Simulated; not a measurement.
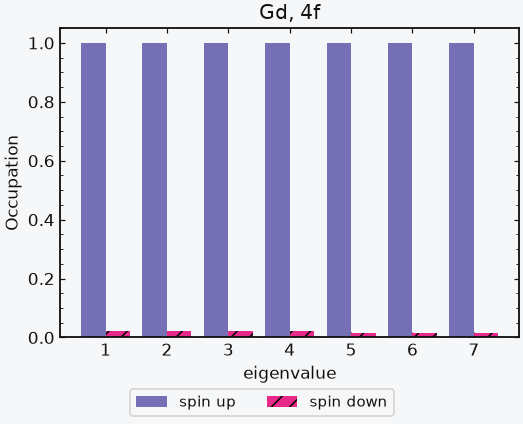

Eigenvalues of the local occupation matrix of the f shell (Löwdin-orthogonalised atomic projectors).

Input of the run:

```
crystal:
  lattice:
    - [0.0, 0.0, 7.0114845474]
    - [0.0, -7.0114845474, 0.0]
    - [7.0114845474, 0.0, 0.0]
  atoms:
    - { symbol: Au, position: [0.0, 0.0, 0.0] }
    - { symbol: Au, position: [0.0, 0.5, 0.5] }
    - { symbol: Au, position: [0.5, 1.0, 0.5] }
    - { symbol: Au, position: [0.5, 0.5, 0.0] }
    - { symbol: Ni, position: [0.374296674, 0.874296674, 0.874296674] }
    - { symbol: Ni, position: [0.374296674, 0.374296674, 0.374296674] }
    - { symbol: Ni, position: [0.874296674, 0.874296674, 0.374296674] }
    - { symbol: Ni, position: [0.874296674, 0.374296674, 0.874296674] }
    - { symbol: Ni, position: [0.625703326, 0.125703326, 0.874296674] }
    - { symbol: Ni, position: [0.625703326, 0.625703326, 0.374296674] }
    - { symbol: Ni, position: [0.125703326, 0.125703326, 0.374296674] }
    - { symbol: Ni, position: [0.125703326, 0.625703326, 0.874296674] }
    - { symbol: Ni, position: [0.374296674, 0.125703326, 0.125703326] }
    - { symbol: Ni, position: [0.374296674, 0.625703326, 0.625703326] }
    - { symbol: Ni, position: [0.874296674, 0.125703326, 0.625703326] }
    - { symbol: Ni, position: [0.874296674, 0.625703326, 0.125703326] }
    - { symbol: Ni, position: [0.625703326, 0.874296674, 0.125703326] }
    - { symbol: Ni, position: [0.625703326, 0.374296674, 0.625703326] }
    - { symbol: Ni, position: [0.125703326, 0.874296674, 0.625703326] }
    - { symbol: Ni, position: [0.125703326, 0.374296674, 0.125703326] }
    - { symbol: Gd, position: [0.25, 0.25, 0.75], spin: 7.64 }
    - { symbol: Gd, position: [0.25, 0.75, 0.25], spin: 7.64 }
    - { symbol: Gd, position: [0.75, 0.25, 0.25], spin: 7.64 }
    - { symbol: Gd, position: [0.75, 0.75, 0.75], spin: 7.64 }
basis:
  ecutwfc: 420
kpoints:
  mp_grid: { grid: [4, 4, 4] }
hamiltonian:
  xc: pbe
scf:
  occupations: { method: gaussian, width: 0.05 }
  lower_state_search: "off"
output:
  forces: true
  stress: true
  eigenvalues: true
  populations: true
  hubbard: { sites: [{ species: Gd, l: f }] }
magnetization:
  spin_polarized: true
```

Launched with:
```bash
dft run input.yaml --threads 8 --pin off --max-ram 14336MiB --backend cpu --events-out ev --progress --plain --runs-dir out
```

How many states of the shell are filled, counting eigenvalues over 0.6?

Counting eigenvalues over 0.6 as filled, Gd has 7 filled f states (f⁷), 7 up and 0 down; the eigenvalues sum to 7.1.

The run may have settled in a state above the lowest, so this need not be the ground state. Spin-orbit coupling is left out, which matters for Au and Gd. Open shells can settle in several states, and this one need not be the lowest.

Time and hardware: the PBE single point behind this (24 atoms in its input) took 1.7 min of wall time on 8 threads of Arm Neoverse V1, with a peak memory of 4.3 GiB. The host was shared with other jobs. The program was a development build.
